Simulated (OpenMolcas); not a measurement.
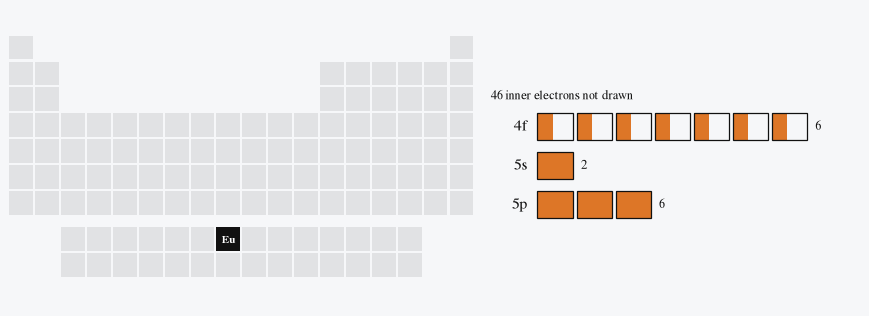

Left, the place of europium in the periodic table; right, the outer shells of the leading configuration of the lowest level: a box for each of the 2l + 1 orbitals, shaded by the share of the shell that is filled, with the electron count at the right.

# Multiconfigurational calculation for Eu³⁺ (part 1 of 2)

System: Eu³⁺, among 6 point charges of −1 e at 2.64 Å, octahedron (Oh), whose field is part of the energies.
Method: state-averaged CASSCF, active space 6 electrons in the shell 4f, basis ANO-RCC-VDZP, DKH2 scalar Hamiltonian, spin-orbit coupling by RASSI with atomic mean-field integrals (OpenMolcas).

Input:
```
&GATEWAY
Coord
1

Eu 0.0 0.0 0.0
Basis=ANO-RCC-VDZP
Group=XYZ
NoMove
AngMom=0.0 0.0 0.0
AMFI
XField
3 Angstrom 0
2.640000 0.000000 0.000000 -1.000000
0.000000 2.640000 0.000000 -1.000000
0.000000 0.000000 2.640000 -1.000000
&SEWARD
&RASSCF
FileOrb=start.orb
Symmetry=1
Spin=7
nActEl=6 0 0
Inactive=15 12
Ras2=0 7
CIRoot=7 7 1
SDav=7
CIMx=300
Iter=120 100
PrWF=0.3
OrbListing=Nothing
MaxOrb=0
>>> COPY $Project.JobIph JOB001
&RASSCF
FileOrb=start.orb
Symmetry=1
Spin=5
nActEl=6 0 0
Inactive=15 12
Ras2=0 7
CIRoot=140 140 1
SDav=140
CIMx=300
Iter=120 100
PrWF=0.3
OrbListing=Nothing
MaxOrb=0
CIOnly
>>> COPY $Project.JobIph JOB002
&RASSCF
FileOrb=start.orb
Symmetry=1
Spin=3
nActEl=6 0 0
Inactive=15 12
Ras2=0 7
CIRoot=162 162 1
SDav=588
CIMx=300
Iter=120 100
PrWF=0.3
OrbListing=Nothing
MaxOrb=0
CIOnly
>>> COPY $Project.JobIph JOB003
&RASSI
NrOfJobIphs=3 7 77 3
1 2 3 4 5 6 7
1 2 3 4 5 6 7 8 9 10 11 12 13 14 15 16 17 18 19 20 21 22 23 24 25 26 27
28 29 30 31 32 33 34 35 36 37 38 39 40 41 42 43 44 45 46 47 48 49 50 51
52 53 54 55 56 57 58 59 60 61 62 63 64 65 66 67 68 69 70 71 72 73 74 75
76 77
1 2 3
IphNames
JOB001
JOB002
JOB003
EJob
SpinOrbit
DIPRint=1.0
SOCoupling=1000.0
Subsets=2
Property=9
'ANGMOM' 1 'ANGMOM' 2 'ANGMOM' 3 'MLTPL  1' 1 'MLTPL  1' 2 'MLTPL  1' 3
'AMFI' 1 'AMFI' 2 'AMFI' 3
SOProperty=3
'ANGMOM' 1 'ANGMOM' 2 'ANGMOM' 3
```

The file start.orb holds starting orbitals from an earlier step. A driver script formed the levels outside the program, from RASSI's spin-orbit matrix and the active-space energies, averaged over the components of each term or state.

Launched with:
```bash
OMP_NUM_THREADS=1 MOLCAS_MEM=2252 MOLCAS_PROJECT=a pymolcas a.inp > a.log  # once for each step of the input, in one work folder
```

Log (extracts):
```
--- SEWARD ---
Basis set label: EU.ANO-RCC...7S6P4D2F1G.

      Electronic valence basis set:
      ------------------
      Associated Effective Charge  63.000000 au
      Associated Actual Charge     63.000000 au
      Nuclear Model: Point charge

      Shell  nPrim  nBasis  Cartesian Spherical Contaminant
         s      25       7        X
         p      22       6        X
         d      15       4                 X
         f      11       2                 X
         g       4       1                 X
                  Relativistic Douglas-Kroll-Hess integrals:
                    - DKH order of Hamiltonian: 2
                    - DKH order of Properties : 0
                  Atomic mean-field integrals
--- RASSCF ---
Wave function specifications:
      -----------------------------

      Number of closed shell electrons          54
      Number of electrons in active shells       6
      Max number of holes in RAS1 space          0
      Max nr of electrons in RAS3 space          0
      Number of inactive orbitals               27
      Number of active orbitals                  7
      Number of secondary orbitals              34
      Spin quantum number                      3.0
      State symmetry                             1
Orbital specifications:
      -----------------------

      Symmetry species                           1   2
                                                ag  au
      Frozen orbitals                            0   0
      Inactive orbitals                         15  12
      Active orbitals                            0   7
      RAS1 orbitals                              0   0
      RAS2 orbitals                              0   7
      RAS3 orbitals                              0   0
      Secondary orbitals                        21  13
      Deleted orbitals                           0   0
      Number of basis functions                 36  32
      Number of CSFs                             7
      Number of root(s) required                 7
      Iter CI   SX   CI       RASSCF       Energy    max ROT     max BLB   max BLB  Level Ln srch  Step   QN
          iter iter root      energy       change     param      element    value   shift minimum  type update
 Nr of preliminary CI iterations:   1
      Total energies have been shifted. Add               -10000.00 au
        1   1    7    0  -836.97521179    0.00E+00  -9.33E-02   11  24 2 -2.96E-01*  0.00   0.00    SX    NO
        2   1    8    0  -837.08272285   -1.08E-01* -7.46E-02   11  24 1 -1.49E-01*  0.21   0.00    SX    NO
        3   1    7    0  -837.11013162   -2.74E-02* -5.42E-02    7  23 2  1.06E-01*  0.00   0.00    SX    NO
        4   1    8    0  -837.11881877   -8.69E-03*  4.39E-02   10  23 2  7.97E-02*  0.14   0.00    SX    NO
        5   1    7    0  -837.12532188   -6.50E-03* -1.73E-02    9  25 2  6.30E-02*  0.00   0.57    LS   YES
        6   1    7    0  -837.13528884   -9.97E-03*  1.93E-03    9  25 2  7.06E-03*  0.03   1.11    QN   YES
        7   1    6    0  -837.13538102   -9.22E-05* -1.26E-03   16  22 2  4.83E-04*  0.04   0.97    QN   YES
        8   1    5    0  -837.13538121   -1.93E-07*  1.18E-03   16  22 2 -4.29E-04*  0.04   0.52    SX   YES
        9   1    5    0  -837.13538124   -2.80E-08*  1.18E-03   16  22 2  4.27E-04*  0.04   0.50    SX   YES
       10   1    5    0  -837.13538126   -1.70E-08*  1.18E-03   16  22 2 -4.26E-04*  0.04   0.50    SX   YES
       11   1    5    0  -837.13538127   -1.09E-08*  1.18E-03   16  22 2  4.26E-04*  0.04   0.50    SX   YES
       12   1    5    0  -837.13538127   -5.40E-09   1.18E-03   16  22 2 -4.26E-04*  0.04   0.50    SX   YES
       13   1    5    0  -837.13538128   -2.22E-09   1.18E-03   16  22 2  4.26E-04*  0.04   0.50    SX   YES
       14   1    5    0  -837.13538128    5.24E-10   8.28E-04   16  22 2 -4.26E-04*  0.04   0.50    SX   YES
       15   1    4    0  -837.13538201   -7.37E-07* -2.38E-04   16  22 2  1.72E-04*  0.04   0.71    QN   YES
       16   1    3    0  -837.13538216   -1.43E-07*  1.66E-07   12  25 2  1.44E-07   0.04   1.00    QN   YES
       17   1    1    0  -837.13538216   -1.82E-12   7.81E-09    9  25 2 -2.18E-08   0.04   1.00    QN   YES
      Convergence after 17 iterations
       18   1    1    0  -837.13538216    1.82E-11   7.81E-09    9  25 2 -2.90E-08   0.04   1.00    QN   YES
      Natural orbitals and occupation numbers for root  1
      sym 2:   1.000000   1.000000   0.000000   1.000000   1.000000   1.000000   1.000000
      Natural orbitals and occupation numbers for root  2
      sym 2:   0.000000   1.000000   1.000000   1.000000   1.000000   1.000000   1.000000
      Natural orbitals and occupation numbers for root  3
      sym 2:   1.000000   1.000000   1.000000  -0.000000   1.000000   1.000000   1.000000
::    RASSCF root number  1 Total energy: -10837.13576016
::    RASSCF root number  2 Total energy: -10837.13576016
::    RASSCF root number  3 Total energy: -10837.13576016
::    RASSCF root number  4 Total energy: -10837.13522275
::    RASSCF root number  5 Total energy: -10837.13522275
::    RASSCF root number  6 Total energy: -10837.13522275
::    RASSCF root number  7 Total energy: -10837.13472636
--- RASSCF ---
Wave function specifications:
      -----------------------------

      Number of closed shell electrons          54
      Number of electrons in active shells       6
      Max number of holes in RAS1 space          0
      Max nr of electrons in RAS3 space          0
      Number of inactive orbitals               27
      Number of active orbitals                  7
      Number of secondary orbitals              34
      Spin quantum number                      2.0
      State symmetry                             1
Orbital specifications:
      -----------------------

      Symmetry species                           1   2
                                                ag  au
      Frozen orbitals                            0   0
      Inactive orbitals                         15  12
      Active orbitals                            0   7
      RAS1 orbitals                              0   0
      RAS2 orbitals                              0   7
      RAS3 orbitals                              0   0
      Secondary orbitals                        21  13
      Deleted orbitals                           0   0
      Number of basis functions                 36  32
      Number of CSFs                           140
      Number of root(s) required               140
      Iter CI   SX   CI       RASSCF       Energy    max ROT     max BLB   max BLB  Level Ln srch  Step   QN
          iter iter root      energy       change     param      element    value   shift minimum  type update
 Nr of preliminary CI iterations:   1
        1   1    0    0-10836.91206246    0.00E+00   0.00E+00   14  27 2 -1.74E-02*  0.00   0.00    SX    NO
      Natural orbitals and occupation numbers for root  1
      sym 2:   0.773661   0.887099   0.910436   0.824147   0.923343   0.907583   0.773732
      Natural orbitals and occupation numbers for root  2
      sym 2:   0.923276   0.887200   0.773589   0.773687   0.824238   0.908202   0.909808
      Natural orbitals and occupation numbers for root  3
      sym 2:   0.773599   0.887195   0.923280   0.909885   0.824236   0.773682   0.908125
::    RASSCF root number  1 Total energy: -10837.02483496
::    RASSCF root number  2 Total energy: -10837.02483496
::    RASSCF root number  3 Total energy: -10837.02483496
::    RASSCF root number  4 Total energy: -10837.02468802
::    RASSCF root number  5 Total energy: -10837.02468802
::    RASSCF root number  6 Total energy: -10837.00928334
::    RASSCF root number  7 Total energy: -10837.00928334
::    RASSCF root number  8 Total energy: -10837.00928334
::    RASSCF root number  9 Total energy: -10837.00923239
::    RASSCF root number 10 Total energy: -10837.00923239
::    RASSCF root number 11 Total energy: -10837.00908196
::    RASSCF root number 12 Total energy: -10837.00908196
::    RASSCF root number 13 Total energy: -10837.00908196
::    RASSCF root number 14 Total energy: -10837.00886373
::    RASSCF root number 15 Total energy: -10837.00886373
::    RASSCF root number 16 Total energy: -10837.00886373
::    RASSCF root number 17 Total energy: -10837.00841107
::    RASSCF root number 18 Total energy: -10837.00841107
::    RASSCF root number 19 Total energy: -10837.00838723
::    RASSCF root number 20 Total energy: -10837.00838723
::    RASSCF root number 21 Total energy: -10837.00838723
::    RASSCF root number 22 Total energy: -10837.00834802
::    RASSCF root number 23 Total energy: -10837.00326840
::    RASSCF root number 24 Total energy: -10837.00317229
::    RASSCF root number 25 Total energy: -10837.00317229
::    RASSCF root number 26 Total energy: -10837.00317229
::    RASSCF root number 27 Total energy: -10837.00310156
::    RASSCF root number 28 Total energy: -10837.00310156
::    RASSCF root number 29 Total energy: -10837.00282321
::    RASSCF root number 30 Total energy: -10837.00282321
--- RASSCF ---
Wave function specifications:
      -----------------------------

      Number of closed shell electrons          54
      Number of electrons in active shells       6
      Max number of holes in RAS1 space          0
      Max nr of electrons in RAS3 space          0
      Number of inactive orbitals               27
      Number of active orbitals                  7
      Number of secondary orbitals              34
      Spin quantum number                      1.0
      State symmetry                             1
Orbital specifications:
      -----------------------

      Symmetry species                           1   2
                                                ag  au
      Frozen orbitals                            0   0
      Inactive orbitals                         15  12
      Active orbitals                            0   7
      RAS1 orbitals                              0   0
      RAS2 orbitals                              0   7
      RAS3 orbitals                              0   0
      Secondary orbitals                        21  13
      Deleted orbitals                           0   0
      Number of basis functions                 36  32
      Number of CSFs                           588
      Number of root(s) required               162
      Iter CI   SX   CI       RASSCF       Energy    max ROT     max BLB   max BLB  Level Ln srch  Step   QN
          iter iter root      energy       change     param      element    value   shift minimum  type update
 Nr of preliminary CI iterations:   1
        1   1    0    0-10836.90449839    0.00E+00   0.00E+00   14  27 2 -1.88E-02*  0.00   0.00    SX    NO
      Natural orbitals and occupation numbers for root  1
      sym 2:   0.850821   0.858900   0.851611   0.847737   0.865663   0.861109   0.864159
      Natural orbitals and occupation numbers for root  2
      sym 2:   0.848441   0.860149   0.859514   0.851704   0.867058   0.863437   0.849697
      Natural orbitals and occupation numbers for root  3
      sym 2:   0.851293   0.859645   0.866690   0.863787   0.860053   0.850259   0.848273
::    RASSCF root number  1 Total energy: -10836.93135765
::    RASSCF root number  2 Total energy: -10836.93135765
::    RASSCF root number  3 Total energy: -10836.93135765
::    RASSCF root number  4 Total energy: -10836.92599362
::    RASSCF root number  5 Total energy: -10836.92599362
::    RASSCF root number  6 Total energy: -10836.92599362
::    RASSCF root number  7 Total energy: -10836.92598589
::    RASSCF root number  8 Total energy: -10836.92598589
::    RASSCF root number  9 Total energy: -10836.92598589
::    RASSCF root number 10 Total energy: -10836.92595558
::    RASSCF root number 11 Total energy: -10836.92593086
::    RASSCF root number 12 Total energy: -10836.92593086
::    RASSCF root number 13 Total energy: -10836.92593086
::    RASSCF root number 14 Total energy: -10836.92592097
::    RASSCF root number 15 Total energy: -10836.92592097
::    RASSCF root number 16 Total energy: -10836.92590956
::    RASSCF root number 17 Total energy: -10836.92590956
::    RASSCF root number 18 Total energy: -10836.92590956
::    RASSCF root number 19 Total energy: -10836.92579293
::    RASSCF root number 20 Total energy: -10836.92579293
::    RASSCF root number 21 Total energy: -10836.92579293
::    RASSCF root number 22 Total energy: -10836.92579235
::    RASSCF root number 23 Total energy: -10836.92579235
::    RASSCF root number 24 Total energy: -10836.92579175
::    RASSCF root number 25 Total energy: -10836.92579175
::    RASSCF root number 26 Total energy: -10836.92579175
::    RASSCF root number 27 Total energy: -10836.92174192
::    RASSCF root number 28 Total energy: -10836.92171742
::    RASSCF root number 29 Total energy: -10836.92171742
::    RASSCF root number 30 Total energy: -10836.92171742
```

(Continued in part 2.) Outcome of the run: converged.

Run time: the OpenMolcas run behind this needed 40 s of wall time on one thread (processor not recorded).
